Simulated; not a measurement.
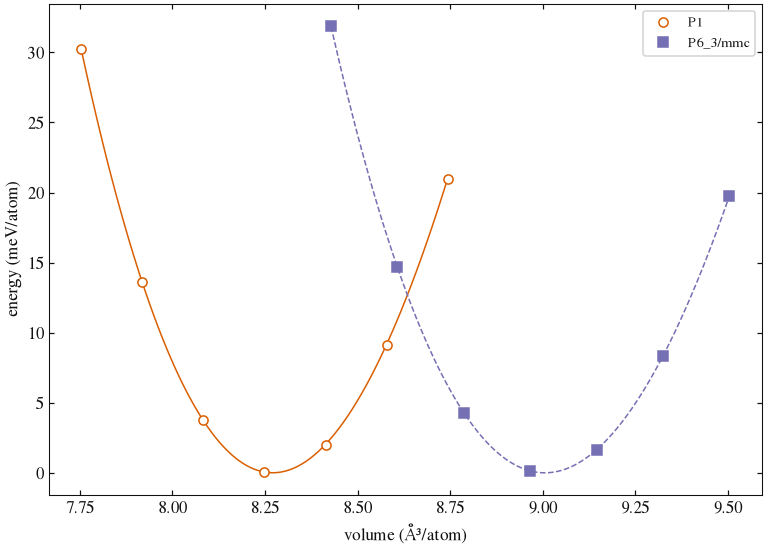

The plot gives the computed energy against volume, with one curve for each structure, for BN. Each energy curve has its own zero, so the curves don't rank the structures.

Method: all-electron LAPW DFT, no spin polarisation; energies at scaled volumes of the given cell, shape and fractions fixed, counted from the fit's minimum, third-order Birch-Murnaghan fit. Level: r2SCAN.

occupations Fermi–Dirac; smearing width 0.05 eV; potentials all electron LAPW, scalar relativistic.

Settings that differ: P1: k mesh 13×13×9; P6_3/mmc: k mesh 12×12×4.

Order the curves by fitted equilibrium volume, smallest first.

P1 8.271, P6_3/mmc 9.006 Å³/atom.

Order the curves by fitted bulk modulus, smallest first.

P6_3/mmc 249.2, P1 271.3 GPa.

Note: shape and atomic fractions are frozen while scaling, which makes layered, chain and framework solids too stiff.

Of two timed runs behind this (r2SCAN equation of state; inputs of 2 to 4 atoms), the shorter needed 71 s of wall time and the longer 26 min, on 1 to 2 threads of Arm Neoverse N1 or Arm Neoverse V2. The hosts were shared, and the program was a development build.
